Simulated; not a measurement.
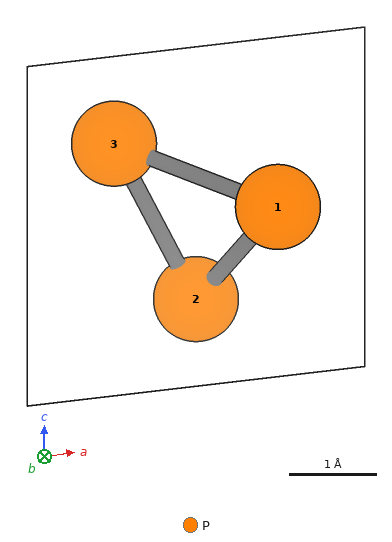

*The structure (ball-and-stick view of the cell of the calculation, along the b axis; atoms are numbered from 1 in the order of the input).*

Near neighbours in the crystal (not all of them lie inside the picture): P has 2 P at 2.19 Å.

Single-point calculation, with input and output: P

The run: single-point calculation of P (R32, 3 atoms in the cell). Method and program: DFT, PBE, plane waves, PAW, no spin polarisation.

The structure was made by a generator, so it may or may not be a known phase. Figures and captions count atoms from 1; the log counts them from 0 in places.

Log:
```
Engine: dft, aarch64-unknown-linux-gnu
Pseudopotentials: kind: paw
Pseudopotential: P, paw, valence charge 5, recommended cutoff 420 eV (normal), P.paw
Functional definition: PBE
  parameter kappa = 0.804
  parameter beta = 0.06672455060314922
  exchange = pbe_x(kappa = kappa, mu = beta*pi^2/3)
  correlation = pbe_c(beta = beta)
Crystal: 3 atoms, lattice volume = 59.919 Å³
Basis set: ecut = 420 eV, 1161 PW (Γ), exchange–correlation on 54×54×54 points (8 copies of the dense FFT grid, shifted against one another)
Bands: 12, of which v1, the nominal top of the filled ones, is band 8 counted from 1 (7 counted from 0)
Symmetry: 6 space group operations
Space group: R32 (ITA 155), of the structure as read, at distance tolerance 3.9e-5 Å
k-points: 189 of 1728 (time reversal used)
Non-local potential: P, projectors of the file, l = 0: 2, l = 1: 2, l = 2: 2
PAW form: soft (Blöchl's): semilocal exchange-correlation on the pseudo side does not see the compensation charge
PAW one-centre angular grid: P, 110 points (default); XC on 64 Gauss nodes
Initial density: superposition of atomic densities (neutral atoms: chi_scale 0, normalization atom), corrected by the library's trained network
Initial wavefunctions: pseudopotential atomic-orbital guess
Functional: x = pbe(κ = 0.804, μ = 0.2195149727645171), c = pbe(β = 0.06672455060314922)
SCF iter   1: F=—  HF=-2266.101872 eV  |F-HF|=—  |Δ(HF+E_count)|=         —  Δρ=2.92e-3  dr2=4.70e-3  ethr=1.77e-3  ⟨swp⟩=7.0  Hψ=17630  notcnv=0
SCF iter   2: F=—  HF=-2266.101474 eV  |F-HF|=—  |Δ(HF+E_count)|=   3.98e-4  Δρ=1.19e-3  dr2=7.68e-4  ethr=3.13e-5  ⟨swp⟩=3.0  Hψ=5405  notcnv=0
SCF iter   3: F=—  HF=-2266.101612 eV  |F-HF|=—  |Δ(HF+E_count)|=   1.39e-4  Δρ=2.51e-4  dr2=7.17e-5  ethr=5.12e-6  ⟨swp⟩=2.7  Hψ=3834  notcnv=0
SCF iter   4: F=—  HF=-2266.101599 eV  |F-HF|=—  |Δ(HF+E_count)|=   1.32e-5  Δρ=8.29e-5  dr2=5.35e-6  ethr=4.78e-7  ⟨swp⟩=2.9  Hψ=4003  notcnv=0
SCF iter   5: F=—  HF=-2266.101602 eV  |F-HF|=—  |Δ(HF+E_count)|=   3.25e-6  Δρ=2.48e-5  dr2=5.77e-7  ethr=3.56e-8  ⟨swp⟩=2.5  Hψ=3607  notcnv=0
SCF iter   6: F=-2266.101603 eV  HF=-2266.101603 eV  |F-HF|=9.74e-9  |Δ(HF+E_count)|=   3.75e-7  Δρ=3.35e-6  dr2=9.75e-9  ethr=6.67e-10  ⟨swp⟩=9.5  Hψ=14703  notcnv=0
SCF 1 converged in 6 iterations: F = -2266.101603 eV  dr2 = 9.75e-9
  greatest PAW one-centre occupation: 0.824 electrons in one spin orbital (limit 2), on the P atom at site 2 (counted from 0), in its partial waves of l = 0
```

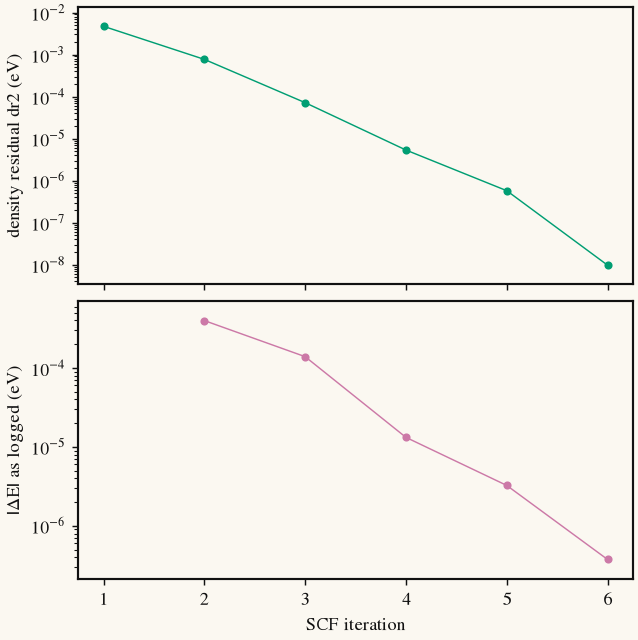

*Convergence of the self-consistent field: density residual dr2 and size of the energy change against the SCF iteration.*

The residual falls at every step.

```
SCF converged after 6 iterations
Free energy (F): -2266.101603 eV
Harris-Foulkes:  -2266.101603 eV  (|F-HF|=9.74e-9)
Internal energy: -2266.095840 eV  (E = F + TS)
E sigma→0 (E₀):  -2266.098722 eV
Entropy (-TS):   -0.005762 eV (-1.921 meV/atom)
Fermi energy:    6.605291 eV
--- Per-component energies (eV) ---
  E_band       = 8.467092
  E_kinetic    = 207.038495
  E_local      = -203.448976  (includes V_loc(G=0)·N_el)
  E_nonlocal   = 101.761827
  E_hartree    = 52.557775
  E_xc         = -182.273936
  E_vxc        = -179.452372  (∫ρ·V_xc dr)
  E_paw        = -1707.919594  (= ΣΔE_a)
  E_vpaw       = -22.547931  (= ΣTr[D̂ρ^β])
  E_aug_tail   = 0.000010  (compensation charges beyond the density's cutoff)
  E_ewald      = -533.811441
  E_smearing   = -0.005762  (= −TS)
  E_closure    = 0.000000  (closes the sum)
  Σ components = -2266.101603   (vs F -2266.101603, Δ=0.00e0)
--- Forces (eV/Å), atoms counted from 1 ---
  atom   1  P      0.00334996     0.00000000     0.00000000
  atom   2  P     -0.00167498     0.00290115    -0.00000000
  atom   3  P     -0.00167498    -0.00290115    -0.00000000
  max |Σ_I F_I| component: 1.85e-16 eV/Å
--- Stress (GPa, compression-positive) ---
       -0.002996       0.000000       0.000000
        0.000000      -0.002996      -0.000000
        0.000000       0.000000      -0.017115
  P = ⅓ Tr σ = -0.0077 GPa (-0.077 kbar)
--- Band table (eV; the first three rows and the last of 189) ---
  k-point 0: bands = ["-8.4541", "-0.7765", "-0.7765", "1.1723", "3.1446", "3.1446", "5.3499", "7.1216", "7.1216", "9.3651", "11.8451", "11.8451"]
  k-point 1: bands = ["-8.4136", "-1.1831", "-0.6251", "1.3250", "3.0082", "3.3399", "5.5513", "6.5796", "7.5156", "9.4010", "11.4620", "11.7127"]
  k-point 2: bands = ["-8.2966", "-1.8326", "-0.5327", "1.6206", "2.9634", "3.5700", "5.8593", "6.1260", "7.7893", "9.4421", "10.7950", "11.3313"]
  k-point 188: bands = ["-6.5651", "-2.4171", "-2.4171", "0.0818", "2.1748", "2.6261", "2.6261", "6.3336", "10.8842", "10.8842", "14.0517", "14.0517"]
```

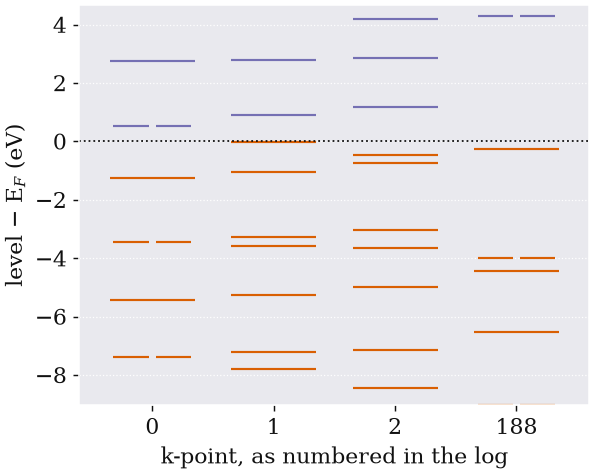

*Kohn–Sham levels near the Fermi level (dotted) at the few k-points that the log prints; levels within 0.02 eV of each other stand side by side.*

The system is metallic on the full mesh.

This output came from the following input.

The input:
```yaml
crystal:
  lattice:
    - [2.5991910076, 1.5006436279, 2.5603287443]
    - [-2.5991910076, 1.5006436279, 2.5603287443]
    - [0.0, -3.0012872558, 2.5603287443]
  atoms:
    - { symbol: P, position: [0.7431369874, 0.2568630126, 0.5] }
    - { symbol: P, position: [0.5, 0.7431369874, 0.2568630126] }
    - { symbol: P, position: [0.2568630126, 0.5, 0.7431369874] }
basis:
  ecutwfc: 420
kpoints:
  mp_grid: { grid: [12, 12, 12] }
hamiltonian:
  xc: pbe
scf:
  occupations: { method: gaussian, width: 0.1 }
  mixing: { algorithm: msr1, beta: 0.7, ndim: 2, preconditioner: kerker_dos }
output:
  forces: true
  eigenvalues: true
  stress: true
```

Launched with:
```bash
dft run input.yaml --threads 1 --pin off --max-ram 2560MiB --backend cpu --events-out ev --progress --plain --runs-dir out
```

Summary:

```csv
quantity,value
outcome,converged
space group (tolerance 0.01 Å),R32 (155)
electrons treated,15
free energy,−2266.1016 eV
Fermi energy,6.605 eV
gap on the k-point mesh,none (metallic)
pressure,−0.01 GPa
largest force (length of the vector),0.003 eV/Å
hardware,"1 thread of Arm Neoverse V1, 24 GiB of memory available, shared host"
wall time,18 s
peak memory,0.41 GiB
```

Notes:

Settings chosen away from the usual ones: scf.mixing.algorithm set to msr1; scf.mixing.beta set to 0.7; scf.mixing.ndim set to 2; scf.mixing.preconditioner set to kerker_dos.
